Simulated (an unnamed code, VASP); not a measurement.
# CuI: VASP beside the unnamed code, part 2 of 2

One calculation is typed for both programs; each brings its own data sets and cutoff. How far apart do they land?  The cell is taken from a series of runs on this material, whose earlier steps may have relaxed or scaled it; both programs get it as it stands.

VASP 6.6.1 and the unnamed code.

So far: The structure; VASP: single point, LDA.

## Step 3: unnamed code: single point, LDA

Level of this step: the unnamed code beside VASP: Kohn-Sham DFT, plane waves, LDA (unnamed code).

The unnamed code runs on its default PAW (the set named soft_2) files.

The same cell, functional (in two slightly different forms), mesh and smearing now go to the unnamed code, which takes its cutoff from its data sets.

The input, input.yaml:

```yaml
crystal:
  lattice:
    - [8.5743768287, 0.0, 0.0]
    - [-4.2871884143, 7.4256281552, 0.0]
    - [0.0, 0.0, 24.9595933526]
  atoms:
    - { symbol: Cu, position: [0.5, 0.0, 0.30769732] }
    - { symbol: Cu, position: [0.5, 0.5, 0.30769732] }
    - { symbol: Cu, position: [0.0, 0.0, 0.30769732] }
    - { symbol: Cu, position: [0.0, 0.5, 0.30769732] }
    - { symbol: Cu, position: [0.66666667, 0.83333333, 0.4494704706] }
    - { symbol: Cu, position: [0.66666667, 0.33333333, 0.4494704706] }
    - { symbol: Cu, position: [0.16666667, 0.83333333, 0.4494704706] }
    - { symbol: Cu, position: [0.16666667, 0.33333333, 0.4494704706] }
    - { symbol: I, position: [0.16666667, 0.83333333, 0.34275874] }
    - { symbol: I, position: [0.16666667, 0.33333333, 0.34275874] }
    - { symbol: I, position: [0.66666667, 0.83333333, 0.34275874] }
    - { symbol: I, position: [0.66666667, 0.33333333, 0.34275874] }
    - { symbol: I, position: [0.33333333, 0.66666667, 0.4737604747] }
    - { symbol: I, position: [0.33333333, 0.16666667, 0.4737604747] }
    - { symbol: I, position: [0.83333333, 0.66666667, 0.4737604747] }
    - { symbol: I, position: [0.83333333, 0.16666667, 0.4737604747] }
hamiltonian:
  xc: lda
  pseudopotentials: { kind: paw }
kpoints:
  mp_grid: { grid: [2, 2, 1] }
scf:
  occupations: { method: gaussian, width: 0.05 }
  n_extra_bands: 8
efield:
  axis: 3
  dipole_correction: true
  ramp_width: 0.04
output:
  forces: true
  eigenvalues: true
```

Started as:

```
$ dft run input.yaml --threads 8 --pin off --max-ram 18432MiB --backend cpu --events-out ev --progress --plain --runs-dir out
```

Numbers of over 12 decimals in the logs are rounded to 6 here.

The program printed:

```text
scf.n_extra_bands = 8 over 144 filled bands (N_el = 288.0): the run solves 152 bands
Engine: dft, aarch64-unknown-linux-gnu
Pseudopotentials: kind: paw
Pseudopotential: Cu, paw, valence charge 19, recommended cutoff 420 eV (normal), Cu.paw
Pseudopotential: I, paw, valence charge 17, recommended cutoff 420 eV (normal), I.paw
Functional definition: SPW92
  exchange = slater_x
  correlation = pw_c
Crystal: 16 atoms, lattice volume = 1589.181 Å³
Basis set: ecut = 420 eV, 31121 PW (Γ)
Bands: 152, of which v1, the nominal top of the filled ones, is band 144 counted from 1 (143 counted from 0)
Symmetry: 24 space group operations
Space group: P3m1 (ITA 156), of the structure as read, at distance tolerance 1.2e-4 Å
k-points: 2 of 4
Non-local potential: Cu, projectors of the file, l = 0: 3, l = 1: 2, l = 2: 3, l = 3: 1
Non-local potential: I, projectors of the file, l = 0: 2, l = 1: 2, l = 2: 2, l = 3: 2
PAW form: soft (Blöchl's): semilocal exchange-correlation on the pseudo side does not see the compensation charge
PAW frozen core: Cu, regenerated for the run's functional, and the local potential with it (the file was generated under x = pbe(κ = 0.804, μ = 0.219515), c = pbe(β = 0.066725))
PAW frozen core: I, regenerated for the run's functional, and the local potential with it (the file was generated under x = pbe(κ = 0.804, μ = 0.219515), c = pbe(β = 0.066725))
PAW one-centre angular grid: Cu, 590 points (default); XC on 64 Gauss nodes
PAW one-centre angular grid: I, 590 points (default); XC on 64 Gauss nodes
Initial density: superposition of atomic densities (neutral atoms: chi_scale 0, normalization atom), corrected by the library's trained network
Initial wavefunctions: pseudopotential atomic-orbital guess
Functional: x = slater, c = lda
SCF iter   1: F=—  HF=-111290.132388 eV  |F-HF|=—  |Δ(HF+E_count)|=         —  Δρ=5.64e-3  dr2=2.58e-1  ethr=1.77e-3  p=-0.549 e·Å  D=-6.26e-2 V/Å  ΔV_dip=1.56 eV  dr2_dipole=6.87e-3  V_vac-E_F(+/−)=4.97/3.41 eV  ⟨swp⟩=8.5  Hψ=1430  notcnv=0
efield: sawtooth ramp at fractional position 0.8707 (placed from the atoms, in the widest stretch of the axis that holds none; the zero of the levels goes with the place), width 0.0400; the density the first Hamiltonian is built on has a dipole p = -0.549 e·Å; the dipole correction subtracts the counter field D = -6.26e-2 V/Å, which shifts the + side's vacuum level by +1.56 eV against the − side's; the planar-averaged density in the ramp window peaks in size at 3.2e-6 e/Å³
preconditioner: auto → Resta (q_TF=auto, 2.052 Å⁻¹)  ε∞=4.4  [insulator: Δε(μ)=0.704 eV  Ē_g=6.048 eV  σ=0.050 eV  W_gap=1.00  n_scr=226 (ndim 8)  ℏωp=11.2 eV  f_vac=0.704  D(μ)=0.00/eV (n_scr^D=0)  ε∞_Penn≈4.4  vacuum switching on, ρ_ref=2.7e-3 e/Å³]
SCF iter   2: F=—  HF=-111290.146144 eV  |F-HF|=—  |Δ(HF+E_count)|=   1.38e-2  Δρ=4.33e-3  dr2=2.15e-1  ethr=8.97e-5  p=-0.513 e·Å  D=-5.85e-2 V/Å  ΔV_dip=1.46 eV  dr2_dipole=3.98e-4  V_vac-E_F(+/−)=5.04/3.58 eV  ⟨swp⟩=2.0  Hψ=681  notcnv=0  defer=7
SCF iter   3: F=—  HF=-111290.088682 eV  |F-HF|=—  |Δ(HF+E_count)|=   5.75e-2  Δρ=1.47e-3  dr2=1.69e-2  ethr=7.46e-5  p=-0.523 e·Å  D=-5.96e-2 V/Å  ΔV_dip=1.49 eV  dr2_dipole=2.87e-4  V_vac-E_F(+/−)=4.97/3.48 eV  ⟨swp⟩=2.0  Hψ=427  notcnv=0  defer=7
SCF iter   4: F=—  HF=-111290.087278 eV  |F-HF|=—  |Δ(HF+E_count)|=   1.40e-3  Δρ=6.07e-4  dr2=3.91e-3  ethr=5.88e-6  p=-0.519 e·Å  D=-5.91e-2 V/Å  ΔV_dip=1.48 eV  dr2_dipole=3.92e-5  V_vac-E_F(+/−)=4.95/3.47 eV  ⟨swp⟩=2.0  Hψ=468  notcnv=0  defer=7
SCF iter   5: F=—  HF=-111290.086783 eV  |F-HF|=—  |Δ(HF+E_count)|=   4.95e-4  Δρ=2.85e-4  dr2=8.31e-4  ethr=1.36e-6  p=-0.521 e·Å  D=-5.93e-2 V/Å  ΔV_dip=1.48 eV  dr2_dipole=1.74e-7  V_vac-E_F(+/−)=4.94/3.46 eV  ⟨swp⟩=2.0  Hψ=613  notcnv=0  defer=7
SCF iter   6: F=—  HF=-111290.086791 eV  |F-HF|=—  |Δ(HF+E_count)|=   7.21e-6  Δρ=8.94e-5  dr2=1.09e-4  ethr=2.89e-7  p=-0.522 e·Å  D=-5.95e-2 V/Å  ΔV_dip=1.48 eV  dr2_dipole=4.86e-7  V_vac-E_F(+/−)=4.94/3.46 eV  ⟨swp⟩=2.0  Hψ=402  notcnv=0  defer=7
SCF iter   7: F=—  HF=-111290.086894 eV  |F-HF|=—  |Δ(HF+E_count)|=   1.04e-4  Δρ=2.89e-5  dr2=1.17e-5  ethr=3.78e-8  p=-0.522 e·Å  D=-5.95e-2 V/Å  ΔV_dip=1.48 eV  dr2_dipole=6.36e-11  V_vac-E_F(+/−)=4.94/3.46 eV  ⟨swp⟩=2.0  Hψ=414  notcnv=0  defer=7
SCF iter   8: F=—  HF=-111290.086489 eV  |F-HF|=—  |Δ(HF+E_count)|=   4.05e-4  Δρ=8.25e-6  dr2=1.17e-6  ethr=4.07e-9  p=-0.523 e·Å  D=-5.95e-2 V/Å  ΔV_dip=1.49 eV  dr2_dipole=2.11e-8  V_vac-E_F(+/−)=4.94/3.46 eV  ⟨swp⟩=2.0  Hψ=441  notcnv=0  defer=7
SCF iter   9: F=-111290.086491 eV  HF=-111290.086491 eV  |F-HF|=1.34e-7  |Δ(HF+E_count)|=   1.79e-6  Δρ=1.76e-6  dr2=7.76e-8  ethr=3.47e-11  p=-0.523 e·Å  D=-5.95e-2 V/Å  ΔV_dip=1.49 eV  dr2_dipole=9.58e-10  V_vac-E_F(+/−)=4.94/3.46 eV  ⟨swp⟩=11.0  Hψ=1796  notcnv=0
SCF 1 converged in 9 iterations: F = -111290.086491 eV  dr2 = 7.76e-8
  greatest PAW one-centre occupation: 1.000 electrons in one spin orbital (limit 2), on the Cu atom at site 3 (counted from 0), in its partial waves of l = 1
SCF converged after 9 iterations
Free energy (F): -111290.086491 eV
Harris-Foulkes:  -111290.086491 eV  (|F-HF|=1.34e-7)
Internal energy: -111290.086491 eV  (E = F + TS)
E sigma→0 (E₀):  -111290.086491 eV
Fermi energy:    -0.672193 eV
Dipole field:    D = -0.059523 V/Å  (p = -0.522750 e·Å, saw-weighted, corrected)
Work function:   Φ+ = 4.9423 eV   Φ− = 3.4566 eV
Levels:          The Fermi level and band energies are counted from a zero that moves with the ramp; work functions are not
--- Per-component energies (eV) ---
  E_band       = -9594.696674
  E_kinetic    = 3926.024686
  E_local      = -337155.450703  (includes V_loc(G=0)·N_el)
  E_nonlocal   = 2580.636337
  E_hartree    = 165068.992306
  E_xc         = -1708.593288
  E_vxc        = -1924.505785  (∫ρ·V_xc dr)
  E_paw        = -50126.989238  (= ΣΔE_a)
  E_vpaw       = -7160.169455  (= ΣTr[D̂ρ^β])
  E_aug_tail   = 0.002143  (compensation charges beyond the density's cutoff)
  E_efield     = 0.015558  (sawtooth field / dipole correction)
  E_vefield    = 0.830604  (∫n·V_field dr)
  E_ewald      = 106115.428708
  E_core_change = 9.847001  (= ΣΔE_core)
  E_smearing   = -0.000000  (= −TS)
  E_closure    = -0.000000  (closes the sum)
  Σ components = -111290.086491   (vs F -111290.086491, Δ=0.00e0)
--- Forces (eV/Å), atoms counted from 1 ---
  atom   1  Cu     0.00000000     0.00000000     1.09951054
  atom   2  Cu     0.00000000     0.00000000     1.09951054
  atom   3  Cu     0.00000000     0.00000000     1.09951054
  atom   4  Cu     0.00000000     0.00000000     1.09951054
  atom   5  Cu     0.00000000     0.00000000    -0.00774528
  atom   6  Cu     0.00000000     0.00000000    -0.00774528
  atom   7  Cu     0.00000000     0.00000000    -0.00774528
  atom   8  Cu     0.00000000     0.00000000    -0.00774528
  atom   9  I     -0.00000000     0.00000000    -1.06126752
  atom  10  I     -0.00000000     0.00000000    -1.06126752
  atom  11  I     -0.00000000     0.00000000    -1.06126752
  atom  12  I     -0.00000000    -0.00000000    -1.06126752
  atom  13  I     -0.00000000    -0.00000000    -0.03037570
  atom  14  I      0.00000000    -0.00000000    -0.03037570
  atom  15  I     -0.00000000    -0.00000000    -0.03037570
  atom  16  I     -0.00000000    -0.00000000    -0.03037570
  max |Σ_I F_I| component: 4.88e-4 eV/Å
--- Band table (eV) ---
  k-point 0: bands = [... 140 lower, -1.9220, -1.9220, -1.0647, -1.0647, -0.2818, 0.4156, 0.4156, 0.4156, ... 4 higher]
  k-point 1: bands = [... 140 lower, -1.9909, -1.9909, -1.6678, -1.6678, 0.3082, 0.3082, 0.6328, 0.6328, ... 4 higher]
```

Run time: 5.8 s. Hardware: 8 threads of Arm Neoverse V2, shared host; peak memory 2.6 GiB.

## Step 4: Differences

Known differences besides the PAW data sets themselves: the two LDA forms differ slightly; the data sets hold 288 valence electrons in the unnamed code (default PAW (the set named soft_2) files) and 144 in VASP; the cutoff is 420 eV in the unnamed code and 400 eV in VASP; the unnamed code makes its cores anew for this functional, VASP keeps those of its LDA data sets. Total energies have different zeros and are not compared.

Both answers:

```csv
quantity,unnamed code,VASP,difference
gap on the k mesh (eV),0.783,0.800,-0.017
```

Forces on 10 of the 16 atoms, picked by the larger force of the two programs (eV/Å; atoms numbered as in POSCAR):

```csv
atom,"unnamed code x, y, z","VASP x, y, z"
Cu1,"0.000, 0.000, 1.100","0.000, 0.000, 1.093"
Cu2,"0.000, 0.000, 1.100","0.000, 0.000, 1.093"
Cu3,"0.000, 0.000, 1.100","0.000, 0.000, 1.093"
Cu4,"0.000, 0.000, 1.100","0.000, 0.000, 1.093"
I9,"0.000, 0.000, -1.061","0.000, 0.000, -1.062"
I10,"0.000, 0.000, -1.061","0.000, 0.000, -1.062"
I11,"0.000, 0.000, -1.061","0.000, 0.000, -1.062"
I12,"0.000, 0.000, -1.061","0.000, 0.000, -1.062"
I13,"0.000, 0.000, -0.030","0.000, 0.000, -0.029"
I14,"0.000, 0.000, -0.030","0.000, 0.000, -0.029"
```

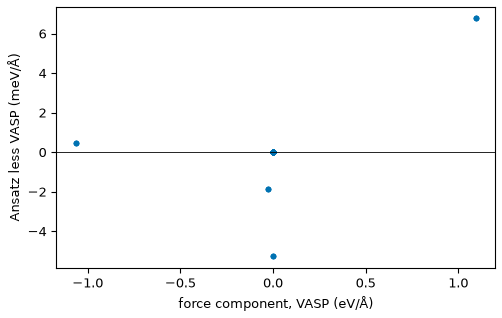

Difference of the force components against their size.

The forces differ by 2.5 meV/Å r.m.s., which is 0.6 % of the r.m.s. force of 0.44 eV/Å (both taken over all components).

## Step 5: Further runs

How far does this hang on the set-up? Further runs change one program's set-up at a time, as the table lists.

```csv
run,r.m.s. force difference (% of the r.m.s. force)
as above,0.58
VASP with the data sets Cu_sv_GW and I_GW and a cutoff of 750 eV,0.52
```

## Step 6: Outcome

```yaml
r_m_s_force_difference_single_point_lda: 0.58 % of the r.m.s. force
```

The r.m.s. force difference is 0.58 % of the r.m.s. force (single point, LDA), within the 3 % picked in this series as the mark of a large difference. For single point, LDA: no further run halves the r.m.s. force difference. Differences of this kind measure data sets and numerical settings, not the functional's error against experiment.

[Lines on the potential files, build, host, timing and source positions are cut from VASP's logs without a mark.]

[Logs are printed without paths, hosts, clocks, repeated set-up lines and the standing remarks that a program may print on its own settings, such as how far it seeks lower states.]

[Hosts, paths, dates, database ids (printed as entryN), source tags and the programs' standing remarks are cut or masked in the printed files.]
